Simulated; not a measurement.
**Al₂H₂+ (doublet): the correlation ladder, 6-31G**

How much of the correlation energy of Al₂H₂+ (doublet) does each wave-function method recover here?

Method: 6-31G, core rule «outside noble gas», up to 10 orbitals frozen; program: unnamed code, Gaussian basis.

Plan: UHF; CCSD(T) on ROHF; CCSD(T) on UHF; BCCD(T) on ROHF; CISD; CCSDT(Q) on ROHF; CCSDT(Q) on UHF; CISDTQ; CCSDTQ on ROHF; CCSDTQ on UHF; CASSCF and MRCISD+Q, 7 electrons in 10 orbitals; CASSCF and NEVPT2, 7 electrons in 10 orbitals; Full CI.

14 further runs of the same task are left out: 3 for a known fault of the program, 3 that didn't finish, 8 set aside as unsound or not needed.

### Step 1. The geometry

The geometry is a PBE0/def2-TZVP stationary point (not a proven minimum) of the parent state, kept for this charge and spin.

4 atoms, charge 1, spin multiplicity 2.

Atoms are counted from 1 here; the program's logs count them from 0.

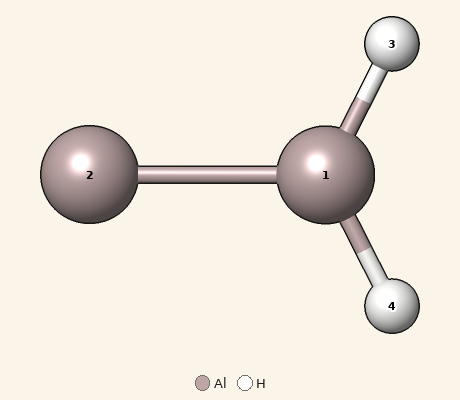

The geometry (aluminium light grey, hydrogen white); atoms are numbered from 1 in the order of the file.

In the tables R marks a restricted open-shell determinant and U an unrestricted one; 'valence' is the active space of 7 electrons in 10 orbitals; energies count from the table's Hartree-Fock row.

### Step 2. UHF

in.yaml reads:

```yaml
crystal:
  periodic: [false, false, false]
  atoms:
    - {symbol: Al, position_ang: [0.000000, 0.000000, -1.200958]}
    - {symbol: Al, position_ang: [0.000000, 0.000000, 1.344142]}
    - {symbol: H, position_ang: [0.000000, 1.418400, -1.916458]}
    - {symbol: H, position_ang: [0.000000, -1.418400, -1.916458]}
basis:
  gaussian: {orbitals: 6-31G}
total_charge: 1
magnetization: {spin_polarized: true, initial_magnetization: 1}
hamiltonian: {xc: hf}
output: {orbitals: {seedname: orbitals}}
```

Command:

```bash
> dft run in.yaml --threads 1 --pin off --events-out ev --progress --plain --max-ram 2393MiB
```

What it wrote:

```text
Functional definition: HF
  name "HF"
  cite "Fock, Z. Phys. 61, 126 (1930) doi:10.1007/BF01340294"
  parent pbe
  exchange = exact_x
  correlation = 0
340 factors; integrals over basis functions are off by at most 1.5e-4 eV
mean field evaluation 1: about -13187.1179 eV, gradient 6.9e0 eV
mean field evaluation 2: about -13187.1203 eV, gradient 6.9e0 eV
mean field evaluation 4: about -13188.0955 eV, gradient 8.9e-1 eV
mean field evaluation 8: about -13188.1336 eV, gradient 2.8e-3 eV
mean field evaluation 16: about -13188.0053 eV, gradient 9.2e-1 eV
mean field evaluation 32: about -13188.1324 eV, gradient 1.5e-1 eV
mean field -13188.13362139 eV, -484.6549713482 hartree, gradient 1.8e-5 eV, S^2 0.766831; 0 other end points of the search recorded, 0 dependent functions left out
reference -13188.13362139 eV, -484.6549713482 hartree; 14, 13 occupied and 16, 17 virtual orbitals, 340 factors
Total energy: -13188.13362139 eV, -484.6549713482 hartree
```

Wall time 0.18 s (1 thread of Arm Neoverse V2, shared host).

From the report: ⟨S²⟩ of the determinant 0.767 (pure doublet: 0.75).

### Step 3. CCSD(T) on ROHF

Changes to in.yaml since step 2:

```diff
@@ -10,4 +10,3 @@
 total_charge: 1
-magnetization: {spin_polarized: true, initial_magnetization: 1}
-hamiltonian: {xc: hf}
-output: {orbitals: {seedname: orbitals}}
+magnetization: {spin_polarized: false, initial_magnetization: 1}
+correlation: {method: ccsd_t, electrons: outside_noble_gas}
```

The command is unchanged.

What it wrote (excerpt; [...] marks lines left out):

```text
Functional definition: HF
  name "HF"
  cite "Fock, Z. Phys. 61, 126 (1930) doi:10.1007/BF01340294"
  parent pbe
[...]
340 factors; integrals over basis functions are off by at most 1.5e-4 eV
[...]
mean field -13188.05238422 eV, -484.6519859371 hartree, gradient 5.0e-6 eV, S^2 0.750000; 4 other end points of the search recorded, 0 dependent functions left out
[...]
determinant -13188.05238422 eV, -484.6519859371 hartree, with singles and doubles -13190.15707032 eV, -484.7293317245 hartree
determinant -13186.49197758 eV, -484.5946420510 hartree, with singles and doubles -13188.75583062 eV, -484.6778371155 hartree
determinant -13186.03926524 eV, -484.5780051790 hartree, with singles and doubles -13188.16814407 eV, -484.6562400330 hartree
10 core orbitals not correlated: weight in the atoms' cores, before any rotation towards them, 1.000 or more for the frozen orbitals, at most 0.000 for the correlated occupied ones
reference -13188.05238422 eV, -484.6519859371 hartree; 4, 3 occupied and 16, 17 virtual orbitals, 340 factors
second order -1.35040979 eV of doubles, -0.04056289 eV of singles
cycle   1  -2.10442029 eV  change    2.7e-4 eV  update   5.0e-4
[...]
cycle   7  -2.10428742 eV  change   -3.4e-6 eV  update   1.7e-6
perturbative correction -0.03163897 eV, -0.0011627108 hartree
Total energy: -13190.18831061 eV, -484.7304797843 hartree
```

Wall time 0.51 s (1 thread of Arm Neoverse V2, shared host).

From the report: correlation -2.1359 eV; T1 0.035; largest double amplitude 0.08.

### Step 4. CCSD(T) on UHF

Changes to in.yaml since step 3:

```diff
@@ -10,3 +10,3 @@
 total_charge: 1
-magnetization: {spin_polarized: false, initial_magnetization: 1}
+magnetization: {spin_polarized: true, initial_magnetization: 1}
 correlation: {method: ccsd_t, electrons: outside_noble_gas}
```

Launched as before.

What it wrote (excerpt; [...] marks lines left out):

```text
Functional definition: HF
  name "HF"
  cite "Fock, Z. Phys. 61, 126 (1930) doi:10.1007/BF01340294"
  parent pbe
[...]
340 factors; integrals over basis functions are off by at most 1.5e-4 eV
[...]
mean field -13188.13362139 eV, -484.6549713482 hartree, gradient 3.0e-6 eV, S^2 0.766831; 4 other end points of the search recorded, 0 dependent functions left out
determinant -13188.13362139 eV, -484.6549713482 hartree, with singles and doubles -13190.16115043 eV, -484.7294816658 hartree
determinant -13186.58037541 eV, -484.5978906110 hartree, with singles and doubles -13188.75093794 eV, -484.6776573128 hartree
determinant -13186.18363250 eV, -484.5833105782 hartree, with singles and doubles -13188.16411046 eV, -484.6560918008 hartree
10 core orbitals not correlated: weight in the atoms' cores, before any rotation towards them, 1.000 or more for the frozen orbitals, at most 0.000 for the correlated occupied ones
reference -13188.13362139 eV, -484.6549713482 hartree; 4, 3 occupied and 16, 17 virtual orbitals, 340 factors
second order -1.32867287 eV of doubles, -0.00000000 eV of singles
cycle   1  -2.02731594 eV  change    2.1e-4 eV  update   5.4e-4
[...]
cycle   7  -2.02725902 eV  change   -4.3e-6 eV  update   1.5e-6
perturbative correction -0.02820099 eV, -0.0010363672 hartree
Total energy: -13190.18908141 eV, -484.7305081105 hartree
```

It took 0.51 s on 1 thread of Arm Neoverse V2, shared host.

From the report: ⟨S²⟩ of the determinant 0.767 (pure doublet: 0.75); correlation -2.0555 eV; T1 0.023; largest double amplitude 0.08.

### Step 5. BCCD(T) on ROHF

Changes to in.yaml since step 4:

```diff
@@ -10,3 +10,3 @@
 total_charge: 1
-magnetization: {spin_polarized: true, initial_magnetization: 1}
-correlation: {method: ccsd_t, electrons: outside_noble_gas}
+magnetization: {spin_polarized: false, initial_magnetization: 1}
+correlation: {method: bccd_t, electrons: outside_noble_gas}
```

Launched as before.

What it wrote (excerpt; [...] marks lines left out):

```text
Functional definition: HF
  name "HF"
  cite "Fock, Z. Phys. 61, 126 (1930) doi:10.1007/BF01340294"
  parent pbe
[...]
340 factors; integrals over basis functions are off by at most 1.5e-4 eV
[...]
mean field -13188.05238422 eV, -484.6519859371 hartree, gradient 5.0e-6 eV, S^2 0.750000; 4 other end points of the search recorded, 0 dependent functions left out
[...]
determinant -13188.05238422 eV, -484.6519859371 hartree, with singles and doubles -13190.15707032 eV, -484.7293317245 hartree
determinant -13186.49197758 eV, -484.5946420510 hartree, with singles and doubles -13188.75583062 eV, -484.6778371155 hartree
determinant -13186.03926524 eV, -484.5780051790 hartree, with singles and doubles -13188.16814407 eV, -484.6562400330 hartree
10 core orbitals not correlated: weight in the atoms' cores, before any rotation towards them, 1.000 or more for the frozen orbitals, at most 0.000 for the correlated occupied ones
reference -13188.05238422 eV, -484.6519859371 hartree; 4, 3 occupied and 16, 17 virtual orbitals, 340 factors
second order -1.35040979 eV of doubles, -0.04056289 eV of singles
cycle   1  -2.11231189 eV  change   -7.6e-3 eV  update   6.6e-3
[...]
cycle   8  -2.10905633 eV  change    2.0e-6 eV  update   5.6e-6
perturbative correction -0.02819777 eV, -0.0010362491 hartree
Total energy: -13190.18963832 eV, -484.7305285768 hartree
```

It took 0.6 s on 1 thread of Arm Neoverse V2, shared host.

From the report: correlation -2.1373 eV; largest double amplitude 0.08.

### Step 6. CISD

Changes to in.yaml since step 5:

```diff
@@ -11,2 +11,2 @@
 magnetization: {spin_polarized: false, initial_magnetization: 1}
-correlation: {method: bccd_t, electrons: outside_noble_gas}
+correlation: {active_space: {ras: {orbitals: [3, 1, 16], electrons: 7, max_holes: 2, max_particles: 2}, fixed_orbitals: true}}
```

Same command.

What it wrote:

```text
Functional definition: HF
  name "HF"
  cite "Fock, Z. Phys. 61, 126 (1930) doi:10.1007/BF01340294"
  parent pbe
  exchange = exact_x
  correlation = 0
340 factors; integrals over basis functions are off by at most 1.5e-4 eV
mean field evaluation 1: about -13187.1643 eV, gradient 7.6e0 eV
mean field evaluation 2: about -13187.1666 eV, gradient 7.6e0 eV
mean field evaluation 4: about -13188.0028 eV, gradient 9.8e-1 eV
mean field evaluation 8: about -13188.0524 eV, gradient 2.0e-3 eV
mean field evaluation 16: about -13187.9328 eV, gradient 1.1e0 eV
mean field -13188.05238422 eV, -484.6519859371 hartree, gradient 5.0e-6 eV, S^2 0.750000; 2 other end points of the search recorded, 0 dependent functions left out
reference -13188.05238422 eV, -484.6519859371 hartree; 14, 13 occupied and 16, 17 virtual orbitals, 340 factors
state -13190.05233257 eV, -484.7254826833 hartree
Total energy: -13190.05233257 eV, -484.7254826833 hartree
```

Run time: 0.48 s. Hardware: 1 thread of Arm Neoverse V2, shared host.

From the report: 1,997 determinants.

### Step 7. CCSDT(Q) on ROHF

Changes to in.yaml since step 6:

```diff
@@ -11,2 +11,2 @@
 magnetization: {spin_polarized: false, initial_magnetization: 1}
-correlation: {active_space: {ras: {orbitals: [3, 1, 16], electrons: 7, max_holes: 2, max_particles: 2}, fixed_orbitals: true}}
+correlation: {method: ccsdt_q, electrons: outside_noble_gas}
```

Launched as before.

What it wrote (excerpt; [...] marks lines left out):

```text
Functional definition: HF
  name "HF"
  cite "Fock, Z. Phys. 61, 126 (1930) doi:10.1007/BF01340294"
  parent pbe
[...]
610 factors; integrals over basis functions are off by at most 1.4e-7 eV
[...]
mean field -13188.05244839 eV, -484.6519882953 hartree, gradient 5.4e-6 eV, S^2 0.750000; 4 other end points of the search recorded, 0 dependent functions left out
determinant -13188.05244839 eV, -484.6519882953 hartree, with singles and doubles -13190.15714858 eV, -484.7293346005 hartree
determinant -13186.49207693 eV, -484.5946457019 hartree, with singles and doubles -13188.75593389 eV, -484.6778409106 hartree
determinant -13186.03934899 eV, -484.5780082569 hartree, with singles and doubles -13188.16823315 eV, -484.6562433066 hartree
10 core orbitals not correlated: weight in the atoms' cores, before any rotation towards them, 1.000 or more for the frozen orbitals, at most 0.000 for the correlated occupied ones
reference -13188.05244839 eV, -484.6519882953 hartree; 4, 3 occupied and 16, 17 virtual orbitals, 610 factors
second order -1.35043588 eV of doubles, -0.04056399 eV of singles
cycle   1  -1.80725122 eV  change   -4.2e-1 eV  update   7.2e-2
[...]
cycle  16  -2.15038942 eV  change    1.2e-7 eV  update   2.7e-7
perturbative correction -0.00137149 eV, -0.0000504013 hartree
Total energy: -13190.20420930 eV, -484.7310640503 hartree
```

Wall time 2.3 s (1 thread of Arm Neoverse V2, shared host).

From the report: correlation -2.1518 eV; T1 0.036; largest double amplitude 0.08.

### Step 8. CCSDT(Q) on UHF

Changes to in.yaml since step 7:

```diff
@@ -10,3 +10,3 @@
 total_charge: 1
-magnetization: {spin_polarized: false, initial_magnetization: 1}
+magnetization: {spin_polarized: true, initial_magnetization: 1}
 correlation: {method: ccsdt_q, electrons: outside_noble_gas}
```

The command is unchanged.

What it wrote (excerpt; [...] marks lines left out):

```text
Functional definition: HF
  name "HF"
  cite "Fock, Z. Phys. 61, 126 (1930) doi:10.1007/BF01340294"
  parent pbe
[...]
610 factors; integrals over basis functions are off by at most 1.4e-7 eV
[...]
mean field -13188.13368820 eV, -484.6549738031 hartree, gradient 3.3e-6 eV, S^2 0.766831; 4 other end points of the search recorded, 0 dependent functions left out
determinant -13188.13368820 eV, -484.6549738031 hartree, with singles and doubles -13190.16122878 eV, -484.7294845451 hartree
determinant -13186.58047453 eV, -484.5978942536 hartree, with singles and doubles -13188.75104086 eV, -484.6776610949 hartree
determinant -13186.18371877 eV, -484.5833137486 hartree, with singles and doubles -13188.16419889 eV, -484.6560950506 hartree
10 core orbitals not correlated: weight in the atoms' cores, before any rotation towards them, 1.000 or more for the frozen orbitals, at most 0.000 for the correlated occupied ones
reference -13188.13368820 eV, -484.6549738031 hartree; 4, 3 occupied and 16, 17 virtual orbitals, 610 factors
second order -1.32869665 eV of doubles, -0.00000000 eV of singles
cycle   1  -1.73668084 eV  change   -4.1e-1 eV  update   7.1e-2
[...]
cycle  16  -2.06940410 eV  change    1.5e-7 eV  update   2.8e-7
perturbative correction -0.00127692 eV, -0.0000469261 hartree
Total energy: -13190.20436922 eV, -484.7310699271 hartree
```

Wall time 2.2 s (1 thread of Arm Neoverse V2, shared host).

From the report: ⟨S²⟩ of the determinant 0.767 (pure doublet: 0.75); correlation -2.0707 eV; T1 0.025; largest double amplitude 0.08.

### Step 9. CISDTQ

Changes to in.yaml since step 8:

```diff
@@ -10,3 +10,3 @@
 total_charge: 1
-magnetization: {spin_polarized: true, initial_magnetization: 1}
-correlation: {method: ccsdt_q, electrons: outside_noble_gas}
+magnetization: {spin_polarized: false, initial_magnetization: 1}
+correlation: {active_space: {ras: {orbitals: [3, 1, 16], electrons: 7, max_holes: 4, max_particles: 4}, fixed_orbitals: true}}
```

Launched as before.

What it wrote:

```text
Functional definition: HF
  name "HF"
  cite "Fock, Z. Phys. 61, 126 (1930) doi:10.1007/BF01340294"
  parent pbe
  exchange = exact_x
  correlation = 0
340 factors; integrals over basis functions are off by at most 1.5e-4 eV
mean field evaluation 1: about -13187.1643 eV, gradient 7.6e0 eV
mean field evaluation 2: about -13187.1666 eV, gradient 7.6e0 eV
mean field evaluation 4: about -13188.0028 eV, gradient 9.8e-1 eV
mean field evaluation 8: about -13188.0524 eV, gradient 2.0e-3 eV
mean field evaluation 16: about -13187.9328 eV, gradient 1.1e0 eV
mean field -13188.05238422 eV, -484.6519859371 hartree, gradient 5.0e-6 eV, S^2 0.750000; 2 other end points of the search recorded, 0 dependent functions left out
reference -13188.05238422 eV, -484.6519859371 hartree; 14, 13 occupied and 16, 17 virtual orbitals, 340 factors
state -13190.20108846 eV, -484.7309493617 hartree
Total energy: -13190.20108846 eV, -484.7309493617 hartree
```

It took 2.3 s on 1 thread of Arm Neoverse V2, shared host.

From the report: 170,584 determinants.

### Step 10. CCSDTQ on ROHF

Changes to in.yaml since step 9:

```diff
@@ -11,2 +11,2 @@
 magnetization: {spin_polarized: false, initial_magnetization: 1}
-correlation: {active_space: {ras: {orbitals: [3, 1, 16], electrons: 7, max_holes: 4, max_particles: 4}, fixed_orbitals: true}}
+correlation: {method: ccsdtq, electrons: outside_noble_gas}
```

Same command.

What it wrote (excerpt; [...] marks lines left out):

```text
Functional definition: HF
  name "HF"
  cite "Fock, Z. Phys. 61, 126 (1930) doi:10.1007/BF01340294"
  parent pbe
[...]
610 factors; integrals over basis functions are off by at most 1.4e-7 eV
[...]
mean field -13188.05244839 eV, -484.6519882953 hartree, gradient 5.4e-6 eV, S^2 0.750000; 4 other end points of the search recorded, 0 dependent functions left out
determinant -13188.05244839 eV, -484.6519882953 hartree, with singles and doubles -13190.15714858 eV, -484.7293346005 hartree
determinant -13186.49207693 eV, -484.5946457019 hartree, with singles and doubles -13188.75593389 eV, -484.6778409106 hartree
determinant -13186.03934899 eV, -484.5780082569 hartree, with singles and doubles -13188.16823315 eV, -484.6562433066 hartree
10 core orbitals not correlated: weight in the atoms' cores, before any rotation towards them, 1.000 or more for the frozen orbitals, at most 0.000 for the correlated occupied ones
reference -13188.05244839 eV, -484.6519882953 hartree; 4, 3 occupied and 16, 17 virtual orbitals, 610 factors
second order -1.35043588 eV of doubles, -0.04056399 eV of singles
cycle   1  -1.80725122 eV  change   -4.2e-1 eV  update   7.2e-2
[...]
cycle  17  -2.15233374 eV  change    2.0e-7 eV  update   8.7e-7
Total energy: -13190.20478213 eV, -484.7310851013 hartree
```

Wall time 15 s (1 thread of Arm Neoverse V2, shared host).

From the report: correlation -2.1523 eV; T1 0.037; largest double amplitude 0.08.

### Step 11. CCSDTQ on UHF

Changes to in.yaml since step 10:

```diff
@@ -10,3 +10,3 @@
 total_charge: 1
-magnetization: {spin_polarized: false, initial_magnetization: 1}
+magnetization: {spin_polarized: true, initial_magnetization: 1}
 correlation: {method: ccsdtq, electrons: outside_noble_gas}
```

Launched as before.

What it wrote (excerpt; [...] marks lines left out):

```text
Functional definition: HF
  name "HF"
  cite "Fock, Z. Phys. 61, 126 (1930) doi:10.1007/BF01340294"
  parent pbe
[...]
610 factors; integrals over basis functions are off by at most 1.4e-7 eV
[...]
mean field -13188.13368820 eV, -484.6549738031 hartree, gradient 3.3e-6 eV, S^2 0.766831; 4 other end points of the search recorded, 0 dependent functions left out
determinant -13188.13368820 eV, -484.6549738031 hartree, with singles and doubles -13190.16122878 eV, -484.7294845451 hartree
determinant -13186.58047453 eV, -484.5978942536 hartree, with singles and doubles -13188.75104086 eV, -484.6776610949 hartree
determinant -13186.18371877 eV, -484.5833137486 hartree, with singles and doubles -13188.16419889 eV, -484.6560950506 hartree
10 core orbitals not correlated: weight in the atoms' cores, before any rotation towards them, 1.000 or more for the frozen orbitals, at most 0.000 for the correlated occupied ones
reference -13188.13368820 eV, -484.6549738031 hartree; 4, 3 occupied and 16, 17 virtual orbitals, 610 factors
second order -1.32869665 eV of doubles, -0.00000000 eV of singles
cycle   1  -1.73668084 eV  change   -4.1e-1 eV  update   7.1e-2
[...]
cycle  17  -2.07123615 eV  change    3.1e-7 eV  update   8.1e-7
Total energy: -13190.20492435 eV, -484.7310903277 hartree
```

Wall time 15 s (1 thread of Arm Neoverse V2, shared host).

From the report: ⟨S²⟩ of the determinant 0.767 (pure doublet: 0.75); correlation -2.0712 eV; T1 0.025; largest double amplitude 0.08.

### Step 12. CASSCF and MRCISD+Q, 7 electrons in 10 orbitals

Changes to in.yaml since step 11:

```diff
@@ -10,3 +10,3 @@
 total_charge: 1
-magnetization: {spin_polarized: true, initial_magnetization: 1}
-correlation: {method: ccsdtq, electrons: outside_noble_gas}
+magnetization: {spin_polarized: false, initial_magnetization: 1}
+correlation: {method: fic_mrcisd_q, electrons: outside_noble_gas, active_space: {window: {electrons: 7, orbitals: 10}, shells: [{species: Al, l: s, shell: 3}, {species: Al, l: p, shell: 3}, {species: H, l: s, shell: 1}]}}
```

Same command.

What it wrote (excerpt; [...] marks lines left out):

```text
Functional definition: HF
  name "HF"
  cite "Fock, Z. Phys. 61, 126 (1930) doi:10.1007/BF01340294"
  parent pbe
[...]
610 factors; integrals over basis functions are off by at most 1.4e-7 eV
[...]
mean field -13188.05244839 eV, -484.6519882953 hartree, gradient 5.4e-6 eV, S^2 0.750000; 2 other end points of the search recorded, 0 dependent functions left out
reference -13188.05244839 eV, -484.6519882953 hartree; 14, 13 occupied and 16, 17 virtual orbitals, 610 factors
state -13189.86558161 eV, -484.7186197121 hartree
contracted CI cycle   1: correlation 0.00000000 eV, 0.0000000000 hartree, residual 3.45e0 eV
contracted CI cycle   2: correlation -0.31374815 eV, -0.0115300317 hartree, residual 8.51e-1 eV
contracted CI cycle   3: correlation -0.32977743 eV, -0.0121190969 hartree, residual 2.21e-1 eV
contracted CI cycle   4: correlation -0.33070559 eV, -0.0121532063 hartree, residual 5.49e-2 eV
contracted CI cycle   5: correlation -0.33076262 eV, -0.0121553022 hartree, residual 1.22e-2 eV
contracted CI cycle   6: correlation -0.33076569 eV, -0.0121554151 hartree, residual 2.92e-3 eV
contracted CI cycle   7: correlation -0.33076586 eV, -0.0121554211 hartree, residual 6.86e-4 eV
state -13189.86558161 eV, -484.7186197121 hartree; corrected -13190.20004960 eV, -484.7309111841 hartree
Total energy: -13190.20004960 eV, -484.7309111841 hartree
Checks for a lower state left out: starts, orbital_swaps
```

It took 4.5 s on 1 thread of Arm Neoverse V2, shared host; peak memory 0.51 GiB.

From the report: 6,300 determinants; active occupations 1.97, 1.96, 1.92, 0.99, 0.04, 0.04, 0.03, 0.02, 0.02, 0.01.

(Continued in part 2 of 2.)
